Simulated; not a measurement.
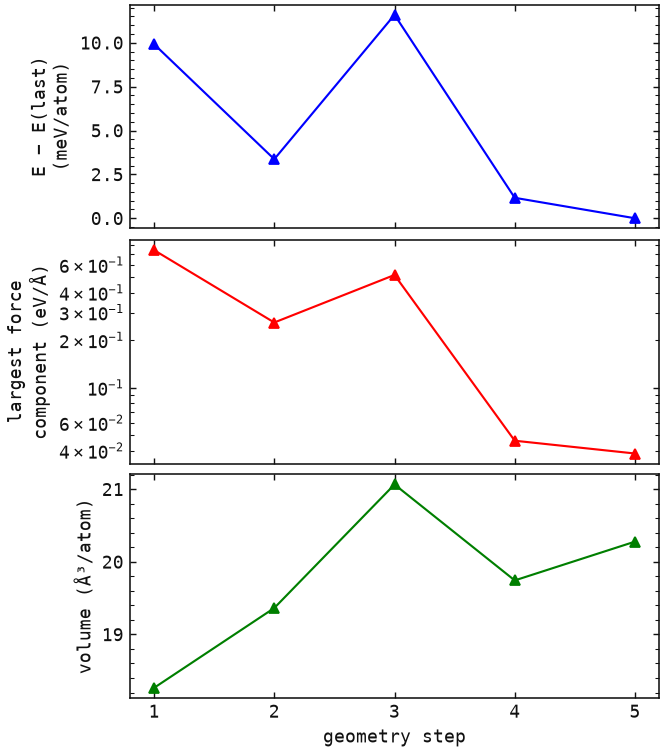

History of a geometry optimisation. Atoms and cell relax. A closing SCF on a freshly chosen basis isn't drawn.

TlIO3 (R3m, 5 atoms in the cell); DFT PBE+D3(BJ), scalar-relativistic, plane waves, PAW; cutoff 420 eV, 6×6×6 k-mesh, Gaussian smearing of 0.1 eV.

How did it end, and what did it gain?

Answer. The optimisation met its thresholds at geometry 5, counting the start as the first. The energy fell by about 9.9 meV/atom from the first step to the last. Step 3 went uphill and was rejected by the line search. The largest force component goes from about 0.75 eV/Å at the start to 0.038 eV/Å at the end.

Was the starting cell too large or too small?

Answer. The volume grows from 18.3 to 20.3 Å³ per atom (+11 %), overshooting to 21.1 at step 3. The start was compressed.

Run time: the PBE+D3(BJ) cell relaxation behind this (5 atoms in its input) needed 28 s (wall time) on one thread of Intel Xeon 6975P-C (Granite Rapids), with a peak memory of 0.54 GiB. The host was shared with other jobs. The program was a development build.
